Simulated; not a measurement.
# MgHSe (doublet): PBE, revPBE, r2SCAN, PBE0, B3LYP over vertical spin and charge gaps and displaced geometries, cc-pVDZ, part 2 of 3

Gaussian basis; cc-pVDZ, all electrons in the functionals.

## Step 14: r2SCAN, displaced geometry v1

The input, in.yaml:

```yaml
crystal:
  periodic: [false, false, false]
  atoms:
    - {symbol: Se, position_ang: [-0.015433, -0.009008, 2.209240]}
    - {symbol: Mg, position_ang: [-0.016266, -0.025151, -0.236013]}
    - {symbol: H, position_ang: [0.031698, 0.034159, -1.973227]}
basis:
  gaussian: {orbitals: cc-pVDZ}
magnetization: {spin_polarized: true, initial_magnetization: 1}
hamiltonian: {xc: {name: r2SCAN}}
output: {forces: true}
```

Command:

```sh
dft run in.yaml --threads 1 --pin off --events-out ev --progress --plain --max-ram 2393MiB
```

What it wrote:

```text
Functional definition: r2SCAN
  name "r2SCAN"
  cite "Furness, Kaplan, Ning, Perdew & Sun, J. Phys. Chem. Lett. 11, 8208 (2020) doi:10.1021/acs.jpclett.0c02405"
  cite "Furness, Kaplan, Ning, Perdew & Sun, J. Phys. Chem. Lett. 11, 9248 (2020) doi:10.1021/acs.jpclett.0c03077"
  parent r2scan
  parameter k0 = 0.174
  parameter k1 = 0.065
  parameter a1 = 4.9479
  exchange = r2scan_x(k0 = k0, k1 = k1, a1 = a1)
  correlation = r2scan_c
532 factors; integrals over basis functions are off by at most 9.9e-4 eV
mean field evaluation 1: about -70807.1630 eV, gradient 1.0e1 eV
mean field evaluation 2: about -70807.2656 eV, gradient 1.1e1 eV
mean field evaluation 4: about -70808.2333 eV, gradient 4.4e-1 eV
mean field evaluation 8: about -70808.2325 eV, gradient 8.3e-3 eV
mean field evaluation 16: about -70808.2325 eV, gradient 5.8e-5 eV
mean field evaluation 32: about -70808.2325 eV, gradient 2.5e-2 eV
mean field evaluation 64: about -70808.2325 eV, gradient 2.5e-6 eV
mean field evaluation 96: about -70808.0884 eV, gradient 3.8e0 eV
mean field evaluation 128: about -70808.2325 eV, gradient 2.4e-2 eV
mean field evaluation 160: about -70808.2326 eV, gradient 3.6e-3 eV
mean field -70808.23259363 eV, -2602.1545522721 hartree, gradient 2.5e-10 eV, S^2 0.753790; 10 other end points of the search recorded, 0 dependent functions left out
the calculation of the forces begins
reference -70808.23261311 eV, -2602.1545529879 hartree; 24, 23 occupied and 26, 27 virtual orbitals, 532 factors
Total energy: -70808.23261311 eV, -2602.1545529879 hartree
Atom 0 at    -0.015433    -0.009008     2.209240 Å, force    -0.009402    -0.014048    -0.056215 eV/Å
Atom 1 at    -0.016266    -0.025151    -0.236013 Å, force     0.031557     0.044364    -0.267881 eV/Å
Atom 2 at     0.031698     0.034159    -1.973227 Å, force    -0.022155    -0.030316     0.324096 eV/Å
Dipole moment:    -0.022678    -0.033863    -0.191591 e Å
```

Run time: 4 min. Hardware: 1 thread of Arm Neoverse N1, shared host.

From the report: ⟨S²⟩ of the determinant 0.754 (pure doublet: 0.75).

From charge 0, doublet: +0.7 kJ/mol.

## Step 15: r2SCAN, displaced geometry v2

The input, in.yaml:

```yaml
crystal:
  periodic: [false, false, false]
  atoms:
    - {symbol: Se, position_ang: [0.084376, 0.005225, 2.182598]}
    - {symbol: Mg, position_ang: [-0.080498, 0.013599, -0.239909]}
    - {symbol: H, position_ang: [-0.003878, -0.018825, -1.942689]}
basis:
  gaussian: {orbitals: cc-pVDZ}
magnetization: {spin_polarized: true, initial_magnetization: 1}
hamiltonian: {xc: {name: r2SCAN}}
output: {forces: true}
```

Same command.

What it wrote:

```text
Functional definition: r2SCAN
  name "r2SCAN"
  cite "Furness, Kaplan, Ning, Perdew & Sun, J. Phys. Chem. Lett. 11, 8208 (2020) doi:10.1021/acs.jpclett.0c02405"
  cite "Furness, Kaplan, Ning, Perdew & Sun, J. Phys. Chem. Lett. 11, 9248 (2020) doi:10.1021/acs.jpclett.0c03077"
  parent r2scan
  parameter k0 = 0.174
  parameter k1 = 0.065
  parameter a1 = 4.9479
  exchange = r2scan_x(k0 = k0, k1 = k1, a1 = a1)
  correlation = r2scan_c
532 factors; integrals over basis functions are off by at most 9.6e-4 eV
mean field evaluation 1: about -70807.1824 eV, gradient 1.0e1 eV
mean field evaluation 2: about -70807.3271 eV, gradient 1.1e1 eV
mean field evaluation 4: about -70808.2341 eV, gradient 4.2e-1 eV
mean field evaluation 8: about -70808.2333 eV, gradient 8.0e-3 eV
mean field evaluation 16: about -70808.2322 eV, gradient 3.4e-1 eV
mean field evaluation 32: about -70808.1226 eV, gradient 3.4e0 eV
mean field evaluation 64: about -70808.2339 eV, gradient 4.0e-8 eV
mean field evaluation 96: about -70807.4464 eV, gradient 5.3e0 eV
mean field -70808.23391617 eV, -2602.1546008744 hartree, gradient 1.9e-10 eV, S^2 0.753731; 7 other end points of the search recorded, 0 dependent functions left out
the calculation of the forces begins
reference -70808.23393566 eV, -2602.1546015908 hartree; 24, 23 occupied and 26, 27 virtual orbitals, 532 factors
Total energy: -70808.23393566 eV, -2602.1546015908 hartree
Atom 0 at     0.084376     0.005225     2.182598 Å, force    -0.031699     0.007330     0.101350 eV/Å
Atom 1 at    -0.080498     0.013599    -0.239909 Å, force     0.087774    -0.018751    -0.127256 eV/Å
Atom 2 at    -0.003878    -0.018825    -1.942689 Å, force    -0.056076     0.011421     0.025906 eV/Å
Dipole moment:    -0.103150     0.018582    -0.192854 e Å
```

Run time: 1.9 min. Hardware: 1 thread of Arm Neoverse N1, shared host.

From the report: ⟨S²⟩ of the determinant 0.754 (pure doublet: 0.75).

From charge 0, doublet: +0.6 kJ/mol.

## Step 16: PBE0, charge 0, doublet

The input, in.yaml:

```yaml
crystal:
  periodic: [false, false, false]
  atoms:
    - {symbol: Se, position_ang: [0.000000, 0.000000, 2.187600]}
    - {symbol: Mg, position_ang: [0.000000, 0.000000, -0.246500]}
    - {symbol: H, position_ang: [0.000000, 0.000000, -1.941100]}
basis:
  gaussian: {orbitals: cc-pVDZ}
magnetization: {spin_polarized: true, initial_magnetization: 1}
hamiltonian: {xc: {name: PBE0}}
output: {forces: true, orbitals: {seedname: orbitals}}
```

Launched as before.

What it wrote:

```text
Functional definition: PBE0
  name "PBE0"
  cite "Adamo & Barone, J. Chem. Phys. 110, 6158 (1999) doi:10.1063/1.478522"
  cite "Perdew, Burke & Ernzerhof, Phys. Rev. Lett. 77, 3865 (1996) doi:10.1103/PhysRevLett.77.3865"
  parent pbe
  parameter a = 0.25
  parameter kappa = 0.804
  parameter beta = 0.06672455060314922
  exchange = (1 - a)*pbe_x(kappa = kappa, mu = beta*pi^2/3) + a*exact_x
  correlation = pbe_c(beta = beta)
532 factors; integrals over basis functions are off by at most 9.5e-4 eV
mean field evaluation 1: about -70797.9954 eV, gradient 8.5e0 eV
mean field evaluation 2: about -70798.3043 eV, gradient 6.9e0 eV
mean field evaluation 4: about -70798.6561 eV, gradient 1.7e-1 eV
mean field evaluation 8: about -70798.6811 eV, gradient 1.4e-2 eV
mean field evaluation 16: about -70798.6811 eV, gradient 3.4e-5 eV
mean field -70798.68114878 eV, -2601.8035431479 hartree, gradient 3.4e-5 eV, S^2 0.752815; 1 other end points of the search recorded, 0 dependent functions left out
the calculation of the forces begins
reference -70798.68118012 eV, -2601.8035442999 hartree; 24, 23 occupied and 26, 27 virtual orbitals, 532 factors
Total energy: -70798.68118012 eV, -2601.8035442999 hartree
Atom 0 at     0.000000     0.000000     2.187600 Å, force    -0.000000    -0.000000     0.048192 eV/Å
Atom 1 at     0.000000     0.000000    -0.246500 Å, force     0.000000     0.000000     0.016925 eV/Å
Atom 2 at     0.000000     0.000000    -1.941100 Å, force    -0.000000    -0.000000    -0.065117 eV/Å
Dipole moment:    -0.000000     0.000000    -0.205940 e Å
```

It took 5.5 s on 1 thread of Arm Neoverse N1, shared host.

From the report: ⟨S²⟩ of the determinant 0.753 (pure doublet: 0.75).

## Step 17: PBE0, charge 0, quartet

in.yaml: that of step 16 with these lines changed.

```diff
@@ -8,4 +8,4 @@
   gaussian: {orbitals: cc-pVDZ}
-magnetization: {spin_polarized: true, initial_magnetization: 1}
+magnetization: {spin_polarized: true, initial_magnetization: 3}
 hamiltonian: {xc: {name: PBE0}}
-output: {forces: true, orbitals: {seedname: orbitals}}
+output: {orbitals: {seedname: orbitals}}
```

The command is unchanged.

What it wrote, cut to the lines that bear on the results:

```text
Functional definition: PBE0
  name "PBE0"
  cite "Adamo & Barone, J. Chem. Phys. 110, 6158 (1999) doi:10.1063/1.478522"
  cite "Perdew, Burke & Ernzerhof, Phys. Rev. Lett. 77, 3865 (1996) doi:10.1103/PhysRevLett.77.3865"
  parent pbe
[...]
532 factors; integrals over basis functions are off by at most 9.5e-4 eV
[...]
mean field -70794.36550427 eV, -2601.6449461376 hartree, gradient 2.1e-5 eV, S^2 3.756665; 19 other end points of the search recorded, 0 dependent functions left out
reference -70794.36553665 eV, -2601.6449473273 hartree; 25, 22 occupied and 25, 28 virtual orbitals, 532 factors
Total energy: -70794.36553665 eV, -2601.6449473273 hartree
```

Wall time 33 s (1 thread of Arm Neoverse N1, shared host).

From the report: ⟨S²⟩ of the determinant 3.757 (pure quartet: 3.75).

From charge 0, doublet: +416.4 kJ/mol.

Orbitals, density, ELF and potential are computed afterwards from the orbital file.

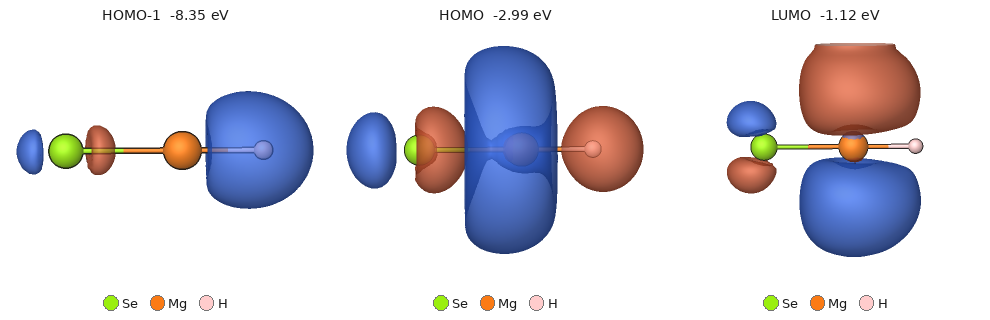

PBE0/cc-pVDZ orbitals (alpha spin) near the gap, drawn at the value that encloses 70 % of each; the two colours are the two signs. The LUMO is diffuse and is cut off by the edge of the grid.

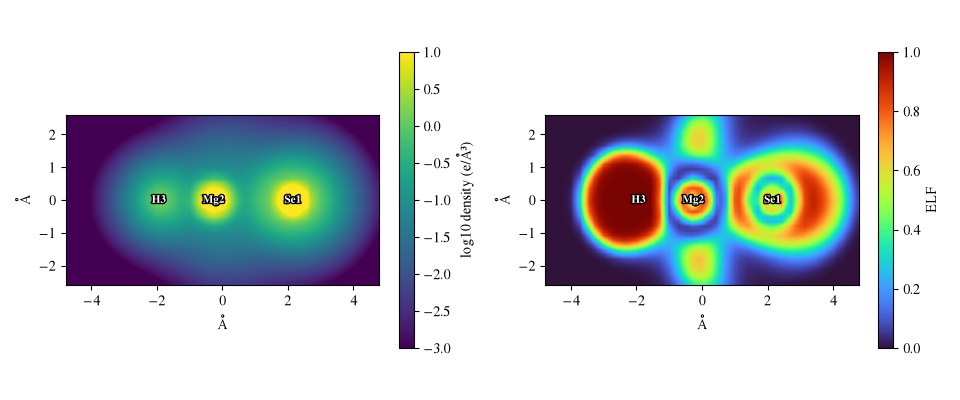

Density (left) and ELF (right) in a plane through or near 3 of the atoms.

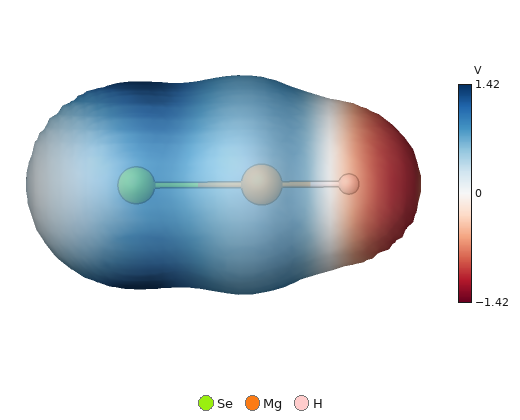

Electrostatic potential on the surface of density 0.002 e/bohr³; red is low, blue high. It runs from -1.09 to 1.42 V.

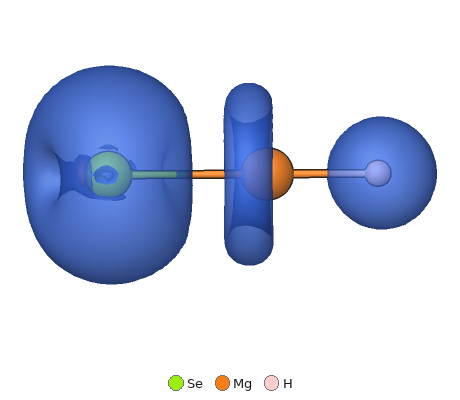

Spin density at ±0.03 e/Å³ (alpha excess blue, beta excess red).

## Step 18: PBE0, charge 1, singlet

in.yaml: that of step 17 with these lines changed.

```diff
@@ -8,4 +8,5 @@
   gaussian: {orbitals: cc-pVDZ}
-magnetization: {spin_polarized: true, initial_magnetization: 3}
+total_charge: 1
+magnetization: {spin_polarized: true, initial_magnetization: 0}
 hamiltonian: {xc: {name: PBE0}}
-output: {orbitals: {seedname: orbitals}}
+output: {forces: true, orbitals: {seedname: orbitals}}
```

Same command.

What it wrote:

```text
Functional definition: PBE0
  name "PBE0"
  cite "Adamo & Barone, J. Chem. Phys. 110, 6158 (1999) doi:10.1063/1.478522"
  cite "Perdew, Burke & Ernzerhof, Phys. Rev. Lett. 77, 3865 (1996) doi:10.1103/PhysRevLett.77.3865"
  parent pbe
  parameter a = 0.25
  parameter kappa = 0.804
  parameter beta = 0.06672455060314922
  exchange = (1 - a)*pbe_x(kappa = kappa, mu = beta*pi^2/3) + a*exact_x
  correlation = pbe_c(beta = beta)
532 factors; integrals over basis functions are off by at most 9.5e-4 eV
mean field evaluation 1: about -70765.7836 eV, gradient 3.5e1 eV
mean field evaluation 2: about -70659.0265 eV, gradient 8.5e1 eV
mean field evaluation 4: about -70786.2027 eV, gradient 1.3e1 eV
mean field evaluation 8: about -70768.3707 eV, gradient 2.6e1 eV
mean field evaluation 16: about -70788.2284 eV, gradient 2.0e-1 eV
mean field evaluation 32: about -70789.3387 eV, gradient 1.5e-5 eV
mean field evaluation 64: about -70788.9056 eV, gradient 1.1e-1 eV
mean field evaluation 96: about -70788.9068 eV, gradient 4.2e-6 eV
mean field evaluation 128: about -70786.9264 eV, gradient 1.7e0 eV
mean field -70789.33871718 eV, -2601.4602151191 hartree, gradient 1.5e-5 eV, S^2 1.010556; 15 other end points of the search recorded, 0 dependent functions left out
the calculation of the forces begins
reference -70789.33874755 eV, -2601.4602162355 hartree; 23, 23 occupied and 27, 27 virtual orbitals, 532 factors
WARN: the results are in doubt because the forces break the atoms' symmetry
Total energy: -70789.33874755 eV, -2601.4602162355 hartree
Atom 0 at     0.000000     0.000000     2.187600 Å, force     0.026412    -0.028662     1.418531 eV/Å
Atom 1 at     0.000000     0.000000    -0.246500 Å, force    -0.064349     0.069831    -1.326678 eV/Å
Atom 2 at     0.000000     0.000000    -1.941100 Å, force     0.037937    -0.041169    -0.091852 eV/Å
Dipole moment:    -0.026693     0.028967    -0.502098 e Å
In doubt: the forces break the atoms' symmetry
```

It took 31 s on 1 thread of Arm Neoverse N1, shared host.

From the report: ⟨S²⟩ of the determinant 1.011 (pure singlet: 0.00). The determinant of PBE0 (⟨S²⟩ 1.01) is far from a pure spin state, so its energy mixes those of several spin states; that is harmless only where they are near-degenerate. Mind the lines of doubt at the end of the log.

From charge 0, doublet: +901.4 kJ/mol.

## Step 19: PBE0, charge 1, triplet

in.yaml: that of step 18 with these lines changed.

```diff
@@ -9,3 +9,3 @@
 total_charge: 1
-magnetization: {spin_polarized: true, initial_magnetization: 0}
+magnetization: {spin_polarized: true, initial_magnetization: 2}
 hamiltonian: {xc: {name: PBE0}}
```

Launched as before.

What it wrote:

```text
Functional definition: PBE0
  name "PBE0"
  cite "Adamo & Barone, J. Chem. Phys. 110, 6158 (1999) doi:10.1063/1.478522"
  cite "Perdew, Burke & Ernzerhof, Phys. Rev. Lett. 77, 3865 (1996) doi:10.1103/PhysRevLett.77.3865"
  parent pbe
  parameter a = 0.25
  parameter kappa = 0.804
  parameter beta = 0.06672455060314922
  exchange = (1 - a)*pbe_x(kappa = kappa, mu = beta*pi^2/3) + a*exact_x
  correlation = pbe_c(beta = beta)
532 factors; integrals over basis functions are off by at most 9.5e-4 eV
mean field evaluation 1: about -70784.7353 eV, gradient 2.0e1 eV
mean field evaluation 2: about -70771.2507 eV, gradient 4.4e1 eV
mean field evaluation 4: about -70789.4904 eV, gradient 4.2e0 eV
mean field evaluation 8: about -70789.7240 eV, gradient 3.4e-1 eV
mean field evaluation 16: about -70789.7300 eV, gradient 2.6e-5 eV
mean field evaluation 32: about -70789.1391 eV, gradient 2.8e-3 eV
mean field evaluation 64: about -70789.6478 eV, gradient 1.2e0 eV
mean field -70789.73003472 eV, -2601.4745957735 hartree, gradient 1.2e-8 eV, S^2 2.003777; 5 other end points of the search recorded, 0 dependent functions left out
the calculation of the forces begins
reference -70789.73006592 eV, -2601.4745969202 hartree; 24, 22 occupied and 26, 28 virtual orbitals, 532 factors
Total energy: -70789.73006592 eV, -2601.4745969202 hartree
Atom 0 at     0.000000     0.000000     2.187600 Å, force     0.000000    -0.000000     1.873475 eV/Å
Atom 1 at     0.000000     0.000000    -0.246500 Å, force     0.000000     0.000000    -2.111448 eV/Å
Atom 2 at     0.000000     0.000000    -1.941100 Å, force    -0.000000    -0.000000     0.237973 eV/Å
Dipole moment:    -0.000000     0.000000    -0.133137 e Å
```

Run time: 16 s. Hardware: 1 thread of Arm Neoverse N1, shared host.

From the report: ⟨S²⟩ of the determinant 2.004 (pure triplet: 2.00).

From charge 0, doublet: +863.7 kJ/mol.

Orbitals, density, ELF and potential are computed afterwards from the orbital file.

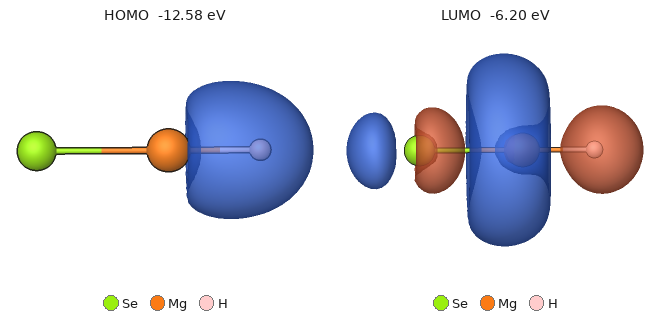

PBE0/cc-pVDZ orbitals (alpha spin) near the gap, drawn at the value that encloses 70 % of each; the two colours are the two signs.

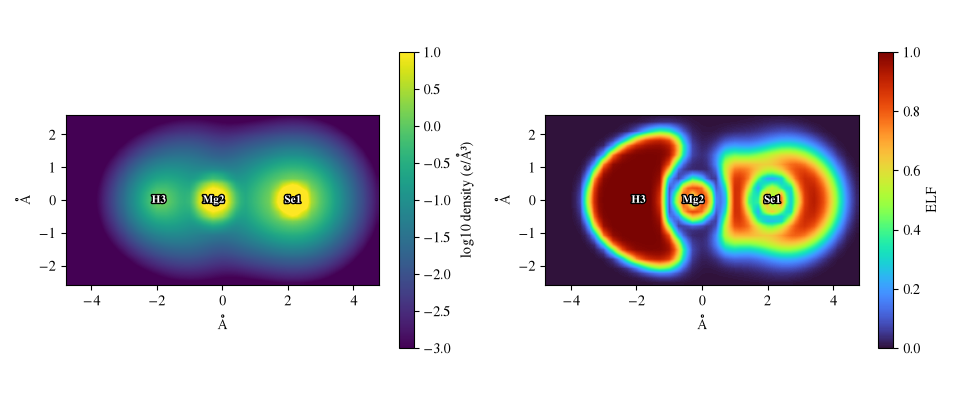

Density (left) and ELF (right) in a plane through or near 3 of the atoms.

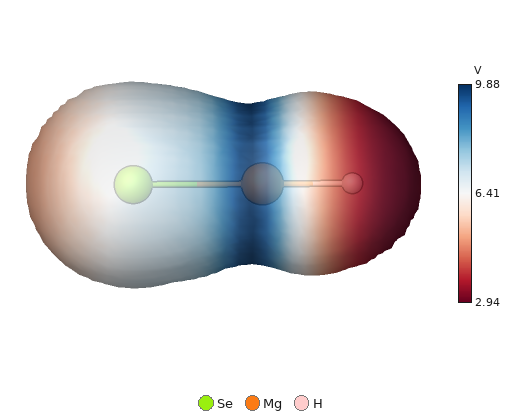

The potential that a unit positive charge feels on the 0.002 e/bohr³ surface, from 2.94 to 9.88 V.

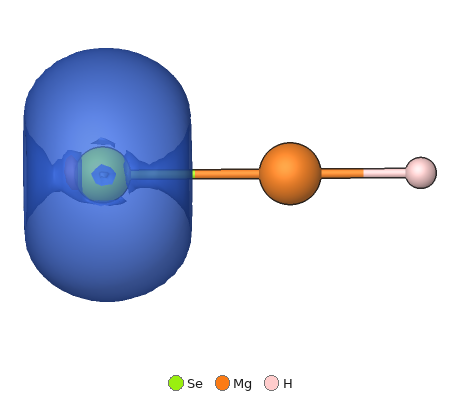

Spin density at ±0.03 e/Å³ (alpha excess blue, beta excess red).

## Step 20: PBE0, displaced geometry v1

The input, in.yaml:

```yaml
crystal:
  periodic: [false, false, false]
  atoms:
    - {symbol: Se, position_ang: [-0.015433, -0.009008, 2.209240]}
    - {symbol: Mg, position_ang: [-0.016266, -0.025151, -0.236013]}
    - {symbol: H, position_ang: [0.031698, 0.034159, -1.973227]}
basis:
  gaussian: {orbitals: cc-pVDZ}
magnetization: {spin_polarized: true, initial_magnetization: 1}
hamiltonian: {xc: {name: PBE0}}
output: {forces: true, orbitals: {seedname: orbitals}}
```

Same command.

What it wrote:

```text
Functional definition: PBE0
  name "PBE0"
  cite "Adamo & Barone, J. Chem. Phys. 110, 6158 (1999) doi:10.1063/1.478522"
  cite "Perdew, Burke & Ernzerhof, Phys. Rev. Lett. 77, 3865 (1996) doi:10.1103/PhysRevLett.77.3865"
  parent pbe
  parameter a = 0.25
  parameter kappa = 0.804
  parameter beta = 0.06672455060314922
  exchange = (1 - a)*pbe_x(kappa = kappa, mu = beta*pi^2/3) + a*exact_x
  correlation = pbe_c(beta = beta)
532 factors; integrals over basis functions are off by at most 9.9e-4 eV
mean field evaluation 1: about -70797.9761 eV, gradient 8.5e0 eV
mean field evaluation 2: about -70798.2785 eV, gradient 7.0e0 eV
mean field evaluation 4: about -70798.6423 eV, gradient 9.6e-1 eV
mean field evaluation 8: about -70798.6740 eV, gradient 3.7e-2 eV
mean field evaluation 16: about -70798.6740 eV, gradient 3.2e-5 eV
mean field evaluation 32: about -70798.6671 eV, gradient 8.5e-1 eV
mean field evaluation 64: about -70798.6740 eV, gradient 2.5e-6 eV
mean field -70798.67410058 eV, -2601.8032841316 hartree, gradient 2.0e-10 eV, S^2 0.752854; 4 other end points of the search recorded, 0 dependent functions left out
the calculation of the forces begins
reference -70798.67413189 eV, -2601.8032852819 hartree; 24, 23 occupied and 26, 27 virtual orbitals, 532 factors
Total energy: -70798.67413189 eV, -2601.8032852819 hartree
Atom 0 at    -0.015433    -0.009008     2.209240 Å, force    -0.009707    -0.014488    -0.055413 eV/Å
Atom 1 at    -0.016266    -0.025151    -0.236013 Å, force     0.032263     0.045395    -0.267608 eV/Å
Atom 2 at     0.031698     0.034159    -1.973227 Å, force    -0.022555    -0.030907     0.323021 eV/Å
Dipole moment:    -0.022218    -0.033582    -0.195880 e Å
```

It took 58 s on 1 thread of Arm Neoverse N1, shared host.

From the report: ⟨S²⟩ of the determinant 0.753 (pure doublet: 0.75).

From charge 0, doublet: +0.7 kJ/mol.

## Step 21: PBE0, displaced geometry v2

The input, in.yaml:

```yaml
crystal:
  periodic: [false, false, false]
  atoms:
    - {symbol: Se, position_ang: [0.084376, 0.005225, 2.182598]}
    - {symbol: Mg, position_ang: [-0.080498, 0.013599, -0.239909]}
    - {symbol: H, position_ang: [-0.003878, -0.018825, -1.942689]}
basis:
  gaussian: {orbitals: cc-pVDZ}
magnetization: {spin_polarized: true, initial_magnetization: 1}
hamiltonian: {xc: {name: PBE0}}
output: {forces: true, orbitals: {seedname: orbitals}}
```

Launched as before.

What it wrote:

```text
Functional definition: PBE0
  name "PBE0"
  cite "Adamo & Barone, J. Chem. Phys. 110, 6158 (1999) doi:10.1063/1.478522"
  cite "Perdew, Burke & Ernzerhof, Phys. Rev. Lett. 77, 3865 (1996) doi:10.1103/PhysRevLett.77.3865"
  parent pbe
  parameter a = 0.25
  parameter kappa = 0.804
  parameter beta = 0.06672455060314922
  exchange = (1 - a)*pbe_x(kappa = kappa, mu = beta*pi^2/3) + a*exact_x
  correlation = pbe_c(beta = beta)
532 factors; integrals over basis functions are off by at most 9.6e-4 eV
mean field evaluation 1: about -70797.9882 eV, gradient 8.5e0 eV
mean field evaluation 2: about -70798.2989 eV, gradient 6.9e0 eV
mean field evaluation 4: about -70798.6425 eV, gradient 9.6e-1 eV
mean field evaluation 8: about -70798.6746 eV, gradient 3.5e-2 eV
mean field evaluation 16: about -70798.6746 eV, gradient 4.3e-5 eV
mean field evaluation 32: about -70798.6679 eV, gradient 8.5e-1 eV
mean field evaluation 64: about -70798.6750 eV, gradient 1.2e-2 eV
mean field -70798.67521834 eV, -2601.8033252082 hartree, gradient 1.2e-10 eV, S^2 0.752812; 4 other end points of the search recorded, 0 dependent functions left out
the calculation of the forces begins
reference -70798.67524972 eV, -2601.8033263617 hartree; 24, 23 occupied and 26, 27 virtual orbitals, 532 factors
Total energy: -70798.67524972 eV, -2601.8033263617 hartree
Atom 0 at     0.084376     0.005225     2.182598 Å, force    -0.032857     0.007578     0.103025 eV/Å
Atom 1 at    -0.080498     0.013599    -0.239909 Å, force     0.090693    -0.019338    -0.127844 eV/Å
Atom 2 at    -0.003878    -0.018825    -1.942689 Å, force    -0.057837     0.011760     0.024819 eV/Å
Dipole moment:    -0.102201     0.018354    -0.196732 e Å
```

Run time: 47 s. Hardware: 1 thread of Arm Neoverse N1, shared host.

From the report: ⟨S²⟩ of the determinant 0.753 (pure doublet: 0.75).

From charge 0, doublet: +0.6 kJ/mol.

## Step 22: B3LYP, charge 0, doublet

The input, in.yaml:

```yaml
crystal:
  periodic: [false, false, false]
  atoms:
    - {symbol: Se, position_ang: [0.000000, 0.000000, 2.187600]}
    - {symbol: Mg, position_ang: [0.000000, 0.000000, -0.246500]}
    - {symbol: H, position_ang: [0.000000, 0.000000, -1.941100]}
basis:
  gaussian: {orbitals: cc-pVDZ}
magnetization: {spin_polarized: true, initial_magnetization: 1}
hamiltonian: {xc: {name: B3LYP}}
```

The command is unchanged.

What it wrote, cut to the lines that bear on the results:

```text
Functional definition: B3LYP
  name "B3LYP"
  cite "Stephens, Devlin, Chabalowski & Frisch, J. Phys. Chem. 98, 11623 (1994) doi:10.1021/j100096a001"
  cite "Becke, Phys. Rev. A 38, 3098 (1988) doi:10.1103/PhysRevA.38.3098"
  cite "Lee, Yang & Parr, Phys. Rev. B 37, 785 (1988) doi:10.1103/PhysRevB.37.785"
  cite "Vosko, Wilk & Nusair, Can. J. Phys. 58, 1200 (1980) doi:10.1139/p80-159"
[...]
532 factors; integrals over basis functions are off by at most 9.5e-4 eV
[...]
mean field -70810.94956797 eV, -2602.2543992375 hartree, gradient 3.3e-5 eV, S^2 0.752118; 2 other end points of the search recorded, 0 dependent functions left out
reference -70810.94979100 eV, -2602.2544074336 hartree; 24, 23 occupied and 26, 27 virtual orbitals, 532 factors
Total energy: -70810.94979100 eV, -2602.2544074336 hartree
```

Run time: 5.5 s. Hardware: 1 thread of Arm Neoverse N1, shared host.

From the report: ⟨S²⟩ of the determinant 0.752 (pure doublet: 0.75).

[end of part 2 of 3]
